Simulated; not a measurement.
# The substitutional impurity Sb_B in BP (F-43m) at charge +2, part 2 of 2

Aim: the structure, spin and electronic states of Sb_B in BP (F-43m) with charge +2. The model is a cell of 54 host atoms with 1 B taken out and 1 Sb put in.

Plane-wave PAW DFT, r2SCAN; relaxation and single points of a defect supercell at fixed charge in a uniform background.

So far: Starting point; Relaxation, r2SCAN.

## Step 3: Levels and charges at this geometry

Level of this step: plane-wave PAW DFT, r2SCAN; single point of a charged defect supercell on the structure relaxed with r2SCAN; PAW set soft_1.

This run also reports how far each state near the gap is spread.

qp2.point/input.yaml reads:

```yaml
crystal:
  checkpoint: "../qp2.relax.run"
  host: checkpoint
total_charge: 2
basis:
  ecutwfc: 500
  xc_grid: 2
hamiltonian:
  xc: r2scan
  pseudopotentials: { kind: paw, paw: { folder: soft_1 } }
kpoints:
  mp_grid: { grid: [2, 2, 2], shift: [0.5, 0.5, 0.5] }
scf:
  occupations: { method: fixed }
  max_iter: 100
output:
  forces: true
  eigenvalues: true
  charged_corrections:
    epsilon: 9.31
    static_epsilon: 9.42
    defect_position: [0.666667, 0.333333, 0.666667]
  eigenstates: { localisation: true }
  populations: true
  band_densities: [{ bands: [v1, v1] }, { bands: [c1, c1] }]
  write_density: true
  write_potential: true
  volumetric_format: npy
checkpoint:
  read: "../qp2.relax.run"
  write: "../qp2.point.run"
  compress: false
  write_wavefunctions: false
  write_every: 100000
```

Run with:

```bash
dft run input.yaml --threads 4 --pin off --max-ram 7536MiB --backend cpu --events-out ev --progress --plain --runs-dir out
```

Numbers of over 12 decimals in the logs are rounded to 6 here.

Output:

```text
[...]
crystal.checkpoint: the structure is that of <dir>, a `relax` run, at its step 6: its result, under r2scan at a charge of 2 e; 54 atoms read, 0 with a starting moment; crystal.structure_sha256 for this input is
[...]
Crystal: 54 atoms, lattice volume = 630.129 Å³
Basis set: ecut = 500 eV, 16049 PW (Γ), exchange–correlation on 144×144×144 points (8 copies of the dense FFT grid, shifted against one another)
Bands: 167, of which v1, the nominal top of the filled ones, is band 113 counted from 1 (112 counted from 0)
Symmetry: 1 space group operations
[...]
k-points: 4 of 8 (time reversal used)
[...]
SCF iter   1: F=—  HF=-31108.088376 eV  |F-HF|=—  |Δ(HF+E_count)|=         —  Δρ=7.92e-7  dr2=3.06e-9  dr2_τ=5.93e-11  ethr=4.31e-12  ⟨swp⟩=3.0  Hψ=1584  notcnv=0
[...]
SCF iter   2: F=-31108.088376 eV  HF=-31108.088376 eV  |F-HF|=9.90e-10  |Δ(HF+E_count)|=   1.70e-9  Δρ=4.96e-7  dr2=1.13e-9  dr2_τ=2.05e-11  ethr=1.35e-12  ⟨swp⟩=8.0  Hψ=3181  notcnv=0
SCF 1 converged in 2 iterations: F = -31108.088376 eV  dr2 = 1.13e-9
[...]
SCF converged after 2 iterations
Free energy (F): -31108.088376 eV
[...]
Internal energy: -31108.088376 eV  (E = F + TS)
E sigma→0 (E₀):  -31108.088376 eV
Fermi energy:    9.506056 eV
[...]
--- Forces (eV/Å), atoms counted from 1 ---
  atom   1  B     -0.00086154    -0.00023285    -0.00023648
  atom   2  P      0.00279421    -0.01503892    -0.00516920
  [... 2 atoms left out ...]
  atom   5  B     -0.00884201     0.00926866     0.00360318
  [... 3 atoms left out ...]
  atom   9  B     -0.00844620     0.00483590     0.00860480
  [... 1 atom left out ...]
  atom  11  B     -0.00243942     0.00814985     0.00579343
  [... 10 atoms left out ...]
  atom  22  P     -0.01150557     0.00056878     0.00017070
  [... 1 atom left out ...]
  atom  24  P     -0.00363953     0.00888073     0.00309071
  [... 3 atoms left out ...]
  atom  28  P     -0.00176612     0.00253975     0.00867096
  [... 8 atoms left out ...]
  atom  37  B     -0.00008105    -0.00264120     0.00389185
  [... 2 atoms left out ...]
  atom  40  P      0.01087511    -0.00915428    -0.00895284
  atom  41  B      0.00704638     0.00308543     0.00686239
  [... 5 atoms left out ...]
  atom  47  Sb    -0.00346266     0.00099830     0.00134019
  [... 7 atoms left out ...]
  max |Σ_I F_I| component: 1.17e-3 eV/Å
--- Charged-cell corrections in eV (Makov–Payne, q = +2.000 e, ε = 9.310 of the electrons, 9.420 with the ions) ---
[...]
E_corr1          = +1.042146  (monopole, q²α_M/2εL)
  F Makov-Payne    = n/a  (the rows are of the electrons' constant alone; dft place-levels tells what screens the charge)
[...]
--- Band table (eV) ---
[...]
[... further k-points left out ...]
--- Löwdin populations: 54 sites ---
  site symbol       q [e]
     0      B      3.6211
     1      P      4.2595
  [... 2 atoms left out ...]
     4      B      3.6374
  [... 3 atoms left out ...]
     8      B      3.6374
  [... 1 atom left out ...]
    10      B      3.6362
  [... 10 atoms left out ...]
    21      P      4.3932
  [... 1 atom left out ...]
    23      P      4.3970
  [... 3 atoms left out ...]
    27      P      4.3971
  [... 8 atoms left out ...]
    36      B      3.6373
  [... 2 atoms left out ...]
    39      P      4.3962
    40      B      3.6358
  [... 5 atoms left out ...]
    46     Sb     14.1136
  [... 7 atoms left out ...]
  spilling = 0.008169 (of n_electrons = 226.000000)
--- Band densities, each state counted as filled ---
  window                                       electrons  max residual (eV)  cut levels
  bands: [v1, v1]                               2.000000             2.0e-9           0
  bands: [c1, c1]                               2.000000             1.9e-5           0
```

The job ended after 16 s (4 threads of Intel Xeon Platinum 8488C (Sapphire Rapids), shared host; peak memory 2.7 GiB).

States next to the filling edge at the first k-point, on the run's own zero (eigenstates.tsv). The participation number counts the atoms that a state is spread over, of 54; bands count from 0.

```tsv
spin	band	energy (eV)	occupation	participation	largest share on	share
both	107	8.220	2.00	43.2	B31	0.05
both	108	8.569	2.00	48.4	P32	0.03
both	109	8.571	2.00	48.4	P48	0.03
both	110	8.722	2.00	52.6	B21	0.03
both	111	9.504	2.00	52.9	B51	0.03
both	112	9.506	2.00	52.9	B9	0.03
both	113	11.007	0.00	30.2	Sb47	0.08
both	114	11.361	0.00	38.6	Sb47	0.08
both	115	11.361	0.00	38.6	Sb47	0.08
both	116	11.696	0.00	37.1	Sb47	0.09
both	117	11.726	0.00	47.1	P40	0.04
```

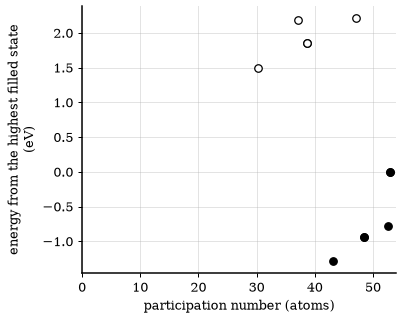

States next to the filling edge at the first k-point: energy against spread. Filled marks are occupied, open marks empty.

Under r2SCAN at the first k-point of a 2×2×2 shifted mesh, the highest filled state is spread over 53 of 54 atoms, and the lowest empty one, 1.50 eV above it, is spread over 30 of 54 atoms.

Löwdin populations of the atoms near the centre, and their excess over far atoms of the same element, which can also hold differences between inequivalent host sites (the log counts sites from 0):

```tsv
atom	distance from the centre (Å)	electrons	excess
Sb47	0.01	14.114	-
P40	2.31	4.396	0.131
P24	2.31	4.397	0.132
P28	2.31	4.397	0.132
P22	2.32	4.393	0.128
B5	3.26	3.637	0.021
B37	3.26	3.637	0.021
B9	3.26	3.637	0.021
```

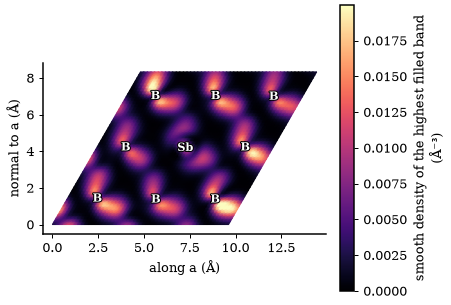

Smooth density of the highest filled band in the ac plane at fractional y = 0.333, through the centre, with atoms of B and Sb within 0.45 Å of it.

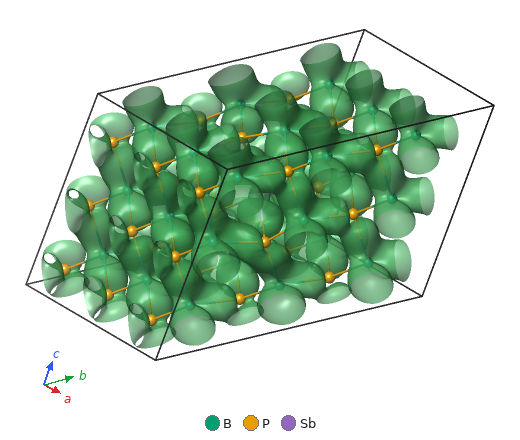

Surface of smooth density of the highest filled band = 0.0046 Å⁻³, which holds about 70 % of the integral of its size.

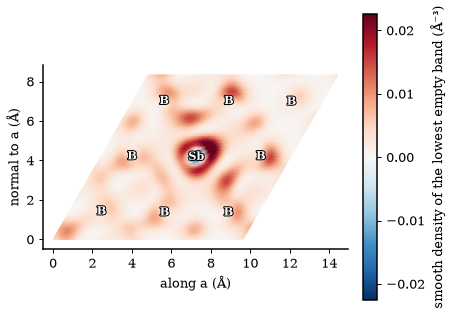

Smooth density of the lowest empty band in the ac plane at fractional y = 0.333, through the centre, with atoms of B and Sb within 0.45 Å of it.

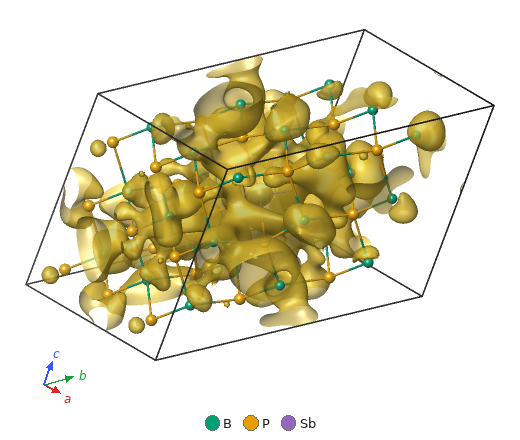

Surfaces of smooth density of the lowest empty band = ±0.0044 Å⁻³, which hold about 50 % of the integral of its size. The two colours are the two signs.

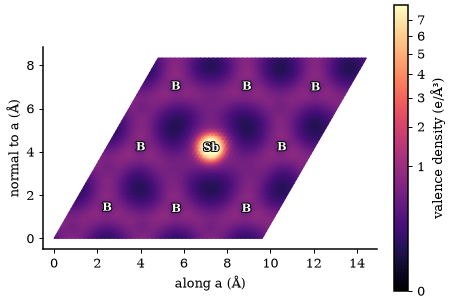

Valence density in the ac plane at fractional y = 0.333, through the centre, with atoms of B and Sb within 0.45 Å of it. It is the smooth field of the valence electrons, not physical close to the nuclei. The colour scale is stretched toward low values.

From the caveats of place-levels on the r2SCAN run of this state at a 2×2×2 shifted mesh, each cut to its opening words:

- charge +2: it parts from the run at its places by a charge that spreads by about 2.2 Å along one vector (1.4 Å or more is wide), by its potential at epsilon 9.31, taken [...]
- charge +2: its alignment with the host at atomic sites is doubtful: the mean over the far sites moves by -0.0939 eV from their farther parts to their nearer, more than [...]

## Step 4: Summary of results

* charge: +2
* total moment: none, the run has no spin polarisation
* energy gained in the first finished relaxation of this state as set up: 12.15 eV, from the randomly displaced start
* largest displacement from the ideal sites: 0.36 Å
* neighbours of Sb47: P 2.31, P 2.31, P 2.31, P 2.31, B 3.26, B 3.26, B 3.26, B 3.26, B 3.26, B 3.26, B 3.26, B 3.26, B 3.26, B 3.27 Å
* move of Sb47 off its site: 0.01 Å
* highest filled state at the first k-point: spread over 53 of 54 atoms
* lowest empty state at the first k-point: 1.50 eV above it, spread over 30 of 54 atoms

What this shows: At charge +2 the cell relaxes by 12.15 eV from its start (a figure that depends in part on that start) in its first finished relaxation; after the last one (r2SCAN) atoms stand up to 0.36 Å from the ideal sites; at the first k-point the highest filled state is spread over 53 of 54 atoms and the lowest empty one lies 1.50 eV above it. place-levels (r2SCAN) holds charge +2 at 0 μB, and puts (+2/+1) at 0.65 eV above the valence top, with a gap of 1.41 eV. The energy fell by 12.148 eV from the randomly displaced start; against the sites as typed, P22 ends farthest off, by 0.36 Å, once the mean shift is taken out. Against a neutral run at the same places, place-levels reads the difference in charge as wide (2.20 Å where it is widest against the cell, wide from 1.36 Å); the carrier so read can be that of either run. Limits: r2SCAN makes the gap too small and tends to spread out bound carriers; spin–orbit coupling, which can matter with heavy atoms, is left out.

[Logs are printed without paths, hosts, clocks, repeated set-up lines and the standing remarks that a program may print on its own settings, such as how far it seeks lower states.]

[Hosts, paths, dates, database ids (printed as entryN), source tags and the programs' standing remarks are cut or masked in the printed files.]

[A defect's name tells the site on which it was built; relaxed atoms can leave that site.]

[For some hosts the program warned that the k-mesh of the response run may be too coarse for force constants and the static dielectric constant; such warnings are not shown here.]
